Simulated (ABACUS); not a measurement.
## Bi: band-structure run (part 1 of 2)

System: Bi (Im-3m, 1 atom in the cell).
Method: Kohn-Sham DFT of a periodic cell, BLYP, SPMS ONCV 1.0 PBE, no spin polarisation (ABACUS 3.10.1).

The structure derives from a Materials Project entry.

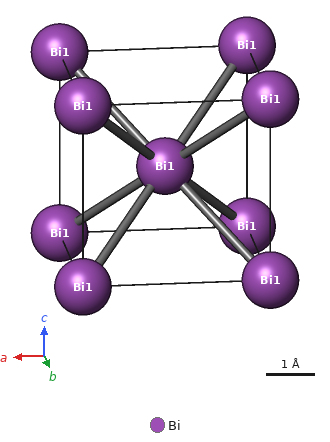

*The input geometry (ball-and-stick view of the cell 2 times as large as that of the calculation, set on its symmetry axes, seen at an oblique angle; atoms are numbered from 1 in the order of the input).*

Near neighbours in the crystal (not all of them lie inside the picture): Bi has 8 Bi at 3.43 Å.

The input:
```
INPUT_PARAMETERS
suffix              Bi
calculation         scf
basis_type          lcao
pseudo_dir          ./
orbital_dir         ./
symmetry            1
dft_functional      GGA_X_B88+GGA_C_LYP
ecutwfc             100
pseudo_rcut         10
nspin               1
nbands              18
ks_solver           scalapack_gvx
smearing_method     fd
smearing_sigma      0.00367493
scf_thr             1e-07
scf_nmax            100
mixing_type         broyden
mixing_beta         0.7
cal_force           1
cal_stress          1
out_mul             1
out_chg             1
```

File STRU:
```
ATOMIC_SPECIES
Bi 208.9804 83_Bi_15_2.4_2.8_pbe_n_v1.0.upf

NUMERICAL_ORBITAL
Bi_confined-atom_8au_2s2p2d.orb

LATTICE_CONSTANT
1.8897261246

LATTICE_VECTORS
-1.9814305318 1.9814305318 1.9814305318
1.9814305318 -1.9814305318 1.9814305318
1.9814305318 1.9814305318 -1.9814305318

ATOMIC_POSITIONS
Direct

Bi
0.0
1
0.0000000000 0.0000000000 0.0000000000 1 1 1
```

File KPT:
```
K_POINTS
0
Gamma
8 8 8 0 0 0
```

Hardware: 4 threads of Intel Xeon (Sapphire Rapids), 64 GiB of memory available, shared host.

Run as:
```bash
OMP_NUM_THREADS=1 mpirun -np 4 abacus > log
```

Output:
```
ABACUS v3.10.1

               Atomic-orbital Based Ab-initio Computation at UStc

 ------------------------------------------------------------------------------------

 READING GENERAL INFORMATION
                           global_out_dir = OUT.Bi/
                           global_in_card = INPUT
                               pseudo_dir = ./
                              orbital_dir = ./
                                    DSIZE = 4
                                    GSIZE = 1

 READING UNITCELL INFORMATION
                                    ntype = 1
                  lattice constant (Bohr) = 1.88973
              lattice constant (Angstrom) = 1

 READING ATOM TYPE 1
                               atom label = Bi
                      L=0, number of zeta = 2
                      L=1, number of zeta = 2
                      L=2, number of zeta = 2
             number of atom for this type = 1

                        TOTAL ATOM NUMBER = 1
DIRECT COORDINATES
    atom                   x                   y                   z     mag                  vx                  vy                  vz
taud_Bi1            0.0000000000        0.0000000000        0.0000000000  0.0000        0.0000000000        0.0000000000        0.0000000000

                          Volume (Bohr^3) = 209.987
                             Volume (A^3) = 31.1169

 Lattice vectors: (Cartesian coordinate: in unit of a_0)
             -1.98143            +1.98143            +1.98143
             +1.98143            -1.98143            +1.98143
             +1.98143            +1.98143            -1.98143
 Reciprocal vectors: (Cartesian coordinate: in unit of 2 pi/a_0)
                   +0           +0.252343           +0.252343
            +0.252343                  +0           +0.252343
            +0.252343           +0.252343                  +0
 The esolver type has been set to : ksdft_lcao

                PAO radial cut off (Bohr) = 10

 Read in pseudopotential file is 83_Bi_15_2.4_2.8_pbe_n_v1.0.upf
                     pseudopotential type = NC
          exchange-correlation functional = PBE
                 nonlocal core correction = 1
                        valence electrons = 15
                                     lmax = 2
                           number of zeta = 3
                     number of projectors = 6
                           L of projector = 0
                           L of projector = 0
                           L of projector = 1
                           L of projector = 1
                           L of projector = 2
                           L of projector = 2
 XC functional updated to : GGA_X_B88+GGA_C_LYP
          exchange-correlation functional = GGA_X_B88+GGA_C_LYP
     initial pseudo atomic orbital number = 9

 SETUP THE ELECTRONS NUMBER
            electron number of element Bi = 15
      total electron number of element Bi = 15
            AUTOSET number of electrons:  = 15
                           occupied bands = 8
                                   NLOCAL = 18
                                   NBANDS = 18
                                   NBANDS = 18
                                   NLOCAL = 18

%%%%%%%%%%%%%%%%%%%%%%%%%%%%%%%%%%%%%%%%%%%%%%%%%%%%%%%%%%%%%%%%%%%%%%%%%%%%%%%%%%%%%%%%%%%%%%%%%%%%%%%%%%
 Warning: the number of valence electrons in pseudopotential > 5 for Bi: [Xe] 4f14 5d10 6s2 6p3
 Pseudopotentials with additional electrons can yield (more) accurate outcomes, but may be less efficient.
 If you're confident that your chosen pseudopotential is appropriate, you can safely ignore this warning.
%%%%%%%%%%%%%%%%%%%%%%%%%%%%%%%%%%%%%%%%%%%%%%%%%%%%%%%%%%%%%%%%%%%%%%%%%%%%%%%%%%%%%%%%%%%%%%%%%%%%%%%%%%

 SETUP THE PLANE WAVE BASIS
 energy cutoff for charge/potential (unit:Ry) = 400
            fft grid for charge/potential = [ 45, 45, 45 ]
                        fft grid division = [ 3, 3, 3 ]
        big fft grid for charge/potential = [ 15, 15, 15 ]
                                     nbxx = 900
                                     nrxx = 24300

 SETUP PLANE WAVES FOR CHARGE/POTENTIAL
                    number of plane waves = 28483
                         number of sticks = 1259

 PARALLEL PW FOR CHARGE/POTENTIAL
     PROC   COLUMNS(POT)             PW
        1            315           7122
        2            314           7119
        3            315           7121
        4            315           7121
 --------------- sum -------------------
        4           1259          28483
                            number of |g| = 258
                                  max |g| = 36.1685
                                  min |g| = 0.127354

----------- Double Check Mixing Parameters Begin ------------
mixing_type: broyden
mixing_beta: 0.7
mixing_gg0: 1
mixing_gg0_min: 0.1
mixing_ndim: 8
----------- Double Check Mixing Parameters End ------------

 LATTICE VECTORS: (CARTESIAN COORDINATE: IN UNIT OF A0)
             -1.98143            +1.98143            +1.98143
             +1.98143            -1.98143            +1.98143
             +1.98143            +1.98143            -1.98143
                       right hand lattice = 1
                                   NORM_A = 3.43194
                                   NORM_B = 3.43194
                                   NORM_C = 3.43194
                           ALPHA (DEGREE) = 109.471
                           BETA  (DEGREE) = 109.471
                           GAMMA (DEGREE) = 109.471

 The lattice vectors have been changed (STRU_SIMPLE.cif)

(for optimal symmetric configuration:)
                             BRAVAIS TYPE = 2
                     BRAVAIS LATTICE NAME = 02. Cubic I (body-centered)
                                    ibrav = 2
                                    IBRAV = 2
                                  BRAVAIS = BODY CENTERED CUBIC
                       LATTICE CONSTANT A = 3.96286
Original cell was already a primitive cell.
                        ROTATION MATRICES = 48
              PURE POINT GROUP OPERATIONS = 48
                   SPACE GROUP OPERATIONS = 48
                              POINT GROUP = O_h
               POINT GROUP IN SPACE GROUP = O_h

 SETUP K-POINTS
                                    nspin = 1
                   Input type of k points = Monkhorst-Pack(Gamma)
                                   nkstot = 512
                       right hand lattice = 1
(for reciprocal lattice: )
                             BRAVAIS TYPE = 3
                     BRAVAIS LATTICE NAME = 03. Cubic F (face-centered)
                                    ibrav = 3
                       right hand lattice = 1
(for k-lattice: )
                             BRAVAIS TYPE = 3
                     BRAVAIS LATTICE NAME = 03. Cubic F (face-centered)
                                    ibrav = 3
                       right hand lattice = 1
                        ROTATION MATRICES = 48
                               nkstot_ibz = 29
K-POINTS REDUCTION ACCORDING TO SYMMETRY
     IBZ    DIRECT_X    DIRECT_Y    DIRECT_Z  WEIGHT  ibz2bz
       1  0.00000000  0.00000000  0.00000000  0.0020       0
       2 -0.12500000  0.12500000  0.00000000  0.0234       1
       3 -0.25000000  0.25000000  0.00000000  0.0234       2
       4 -0.37500000  0.37500000  0.00000000  0.0234       3
       5  0.50000000  0.50000000  0.00000000  0.0117       4
       6 -0.25000000  0.12500000  0.12500000  0.0469       9
       7 -0.12500000  0.37500000 -0.25000000  0.0938      10
       8  0.50000000  0.37500000  0.12500000  0.0938      11
       9  0.50000000  0.25000000  0.25000000  0.0469      18
      10  0.37500000  0.37500000  0.25000000  0.0469      19
      11 -0.12500000  0.37500000 -0.12500000  0.0156      73
      12  0.50000000  0.25000000  0.12500000  0.0469      74
      13  0.37500000  0.37500000  0.12500000  0.0234      75
      14 -0.12500000  0.12500000  0.12500000  0.0117      79
      15  0.37500000  0.25000000  0.25000000  0.0469      82
      16 -0.25000000  0.12500000  0.25000000  0.0469      86
      17 -0.37500000  0.37500000  0.12500000  0.0469      93
      18 -0.37500000  0.25000000  0.25000000  0.0469      94
      19  0.50000000  0.50000000  0.12500000  0.0234     100
      20  0.50000000  0.37500000  0.25000000  0.0938     101
      21  0.37500000  0.37500000  0.37500000  0.0156     109
      22  0.25000000  0.25000000  0.25000000  0.0039     146
      23  0.25000000  0.25000000 -0.25000000  0.0117     150
      24 -0.37500000  0.37500000  0.25000000  0.0469     157
      25  0.50000000  0.50000000  0.25000000  0.0234     164
      26  0.50000000  0.37500000  0.37500000  0.0469     165
      27 -0.37500000  0.37500000  0.37500000  0.0117     221
      28  0.50000000  0.50000000  0.37500000  0.0234     228
      29  0.50000000  0.50000000  0.50000000  0.0020     292

                               nkstot now = 29
[... K-POINTS DIRECT COORDINATES: 29 rows ...]

           k-point number in this process = 29
       minimum distributed K point number = 29
[... stars of the k points ...]

[... K-POINTS CARTESIAN COORDINATES: 29 rows ...]

[... K-POINTS DIRECT COORDINATES: 29 rows ...]

 SETUP PLANE WAVES FOR WAVE FUNCTIONS
     energy cutoff for wavefunc (unit:Ry) = 100
              fft grid for wave functions = [ 45, 45, 45 ]
                    number of plane waves = 5425
                         number of sticks = 411

 PARALLEL PW FOR WAVE FUNCTIONS
     PROC   COLUMNS(POT)             PW
        1            102           1354
        2            103           1357
        3            103           1357
        4            103           1357
 --------------- sum -------------------
        4            411           5425

 SET NONLOCAL PSEUDOPOTENTIAL PROJECTORS
 max number of nonlocal projetors among all species is 6

 -------------------------------------------
 SELF-CONSISTENT
 -------------------------------------------

 SETUP SEARCHING RADIUS FOR PROGRAM TO SEARCH ADJACENT ATOMS
                  longest orb rcut (Bohr) = 8
   longest nonlocal projector rcut (Bohr) = 2.82
                     search radius (Bohr) = 21.6
              searching radius is (Bohr)) = 21.6
         searching radius unit is (Bohr)) = 1.89
                         PeriodicBoundary = 1
                        Radius(unit:lat0) = 11.5
                                   glayer = [ 6, 6, 6 ]
                             glayer_minus = [ 5, 5, 5 ]

Find the coordinate range of the input atom(unit:lat0).
                                  min_tau = [ -29.7, -29.7, -29.7 ]
                                  max_tau = [ 29.7, 29.7, 29.7 ]
                                BoxNumber = [ 11, 11, 11 ]

 SETUP EXTENDED REAL SPACE GRID FOR GRID INTEGRATION
                          real space grid = [ 45, 45, 45 ]
                 big cell numbers in grid = [ 15, 15, 15 ]
             meshcell numbers in big cell = [ 3, 3, 3 ]
                        extended fft grid = [ 23, 23, 23 ]
                dimension of extened grid = [ 62, 62, 62 ]
                            UnitCellTotal = 125
              Atom number in sub-FFT-grid = 1
    Local orbitals number in sub-FFT-grid = 18
                                ParaV.nnr = 12069
                                 init_chg = atomic

 LCAO ALGORITHM --------------- ION=   1  ELEC=   1--------------------------------

 Density error is 0.00891288333454
----------------------------------------------------------
     Energy           Rydberg                 eV
```
